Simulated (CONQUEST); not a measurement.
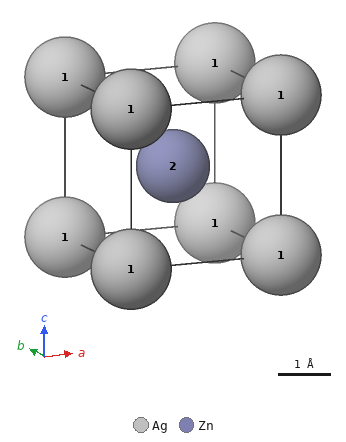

Fig. 1: The structure (spheres-only view of the cell of the calculation, seen slightly off an axis; atoms are numbered from 1 in the order of the input).

## Band-structure run, with input and output: ZnAg

System: ZnAg (Pm-3m, 2 atoms in the cell).
Method: Kohn-Sham DFT of a periodic cell, revPBE, PseudoDojo NC PBEsol, no spin polarisation (CONQUEST 1.3).

The structure derives from an entry of the Crystallography Open Database.

## Input
```
IO.Title ZnAg
IO.Coordinates coords.dat
IO.FractionalAtomicCoords T
IO.Iprint 2
IO.Iprint_init 1
General.NumberOfSpecies 2
General.PseudopotentialType hamann
General.FunctionalType 102
General.DifferentFunctional T
AtomMove.TypeOfRun static
AtomMove.FullStress T
Grid.GridCutoff 120
DM.SolutionMethod diagon
Diag.MPMesh F
Diag.kT 0.00099223
minE.SCTolerance 1e-6
SC.MaxIters 100
minE.SelfConsistent F
General.LoadRho T
Diag.KspaceLines T
Diag.NumKptLines 6
Diag.NumKpts 6
IO.writeDOS T
%block ChemicalSpeciesLabel
1 107.870 Ag
2 65.390 Zn
%endblock
%block Diag.KpointLines
0.000000 0.000000 0.000000
0.000000 0.500000 0.000000
0.000000 0.500000 0.000000
0.500000 0.500000 0.000000
0.500000 0.500000 0.000000
0.000000 0.000000 0.000000
0.000000 0.000000 0.000000
0.500000 0.500000 0.500000
0.500000 0.500000 0.500000
0.000000 0.500000 0.000000
0.500000 0.500000 0.000000
0.500000 0.500000 0.500000
%endblock
```

Hardware: 1 thread of AMD EPYC (Zen 5), 16 GiB of memory available, shared host.

Launch command:
```bash
Conquest (self-consistent run, then this one in the same folder)
```

## Output
```
Simulation cell dimensions:     5.9640 a0 x     5.9640 a0 x     5.9640 a0

      Atomic coordinates (a0)
         Atom         X         Y         Z  Species
            1    0.0000    0.0000    0.0000        1
            2    2.9820    2.9820    2.9820        2
    Using
        This calculation includes non-local pseudopotentials,
         with a maximum core radius of      7.24651550

    Job title: ZnAg
    Job to be run: static calculation

    Ground state search:
      Support functions represented with PAO basis
      1:1 PAO to SF mapping
      Non-spin-polarised electrons
      Solving for the K matrix using diagonalisation
      Using Fermi-Dirac smearing

    Integration grid size:     32 x   32 x   32

    Integration grid spacing:  0.186 a0 x 0.186 a0 x 0.186 a0

    Number of species:  2
    --------------------------------------------------------
    |   #  mass (au)  Charge (e)  SF Rad (a0)  NSF  Label  |
    --------------------------------------------------------
    |   1    107.870      19.000        7.455   19  Ag     |
    |   2     65.390      20.000        6.523   19  Zn     |
    --------------------------------------------------------

    The functional used will be GGA revPBE98

           radial cut-off to be used is taken to be max PAO cut-off radius for this species:    7.246516

           greatest ang. mom. for making density from PAOs:  2

           radial cut-off to be used is taken to be max PAO cut-off radius for this species:    6.252882

           greatest ang. mom. for making density from PAOs:  2
    Minimum blocs/proc is      512. Maximum blocs/proc is      512
    set_atom_dens: In set_atomic_density, electrons :      39.000000000000
 matrix_size & matrix_size_padH =           38          38

    Screened ion int: energy:    -308.535240684375 Ha

          Harris-Foulkes Energy            :      -364.241266369714424 Ha
          GroundState Energy (E-(1/2)TS)   :      -364.241326720260361 Ha
          Free Energy (E-TS)               :      -364.241387070806240 Ha
          DFT Total Energy                 :      -364.212204169095742 Ha
          Total number of electrons        :        39.000021820377469
      | Number of electrons      =        39.000022
      |* band energy as 2Tr[K.H] =       -56.534096731940771 Ha
      |  screened ion-ion energy =      -308.535240684375253 Ha
      |  Ha correction           =         1.853558234002724 Ha
      |  XC correction           =        -1.025487187401126 Ha
      | GS Energy as E-(1/2)TS   =      -364.241326720260361 Ha
      | Free Energy as E-TS      =      -364.241387070806240 Ha
      |* Harris-Foulkes energy   =      -364.241266369714424 Ha
      |* DFT total energy        =      -364.212204169095742 Ha
      |  estimated accuracy      =        -0.029062200618682 Ha
    get_E_and_F: Change in energy during last step of electronic optimisation:  0.00000E+00

    BIBLIOGRAPHY: Please consider citing the following references in the conquest.bib file

    CONQUEST:         Bowler2002pt, Miyazaki2004, Nakata2020
    Basis:            Bowler2019
    DM:               Bowler:2006xr
    Pseudopotentials: Hamann2013, Bowler2019
    XC functional:    Zhang1998

    Warnings written to file Conquest_warnings; please check
```

## Key numbers

- outcome: converged
- space group (tolerance 0.01 Å): Pm-3m (221)
- electrons treated: 39
- Fermi energy of the self-consistent step: −3.620 eV
- gap on the band path: 0.00 eV
- wall time: 4.2 s
- peak memory: 0.23 GiB

## Notes

Further notes kept with the run: read_and_write: Functional in input file differs to pseudopotential but proceeding: 102 -116133. Points of doubt noted for this run: potential of other functional.
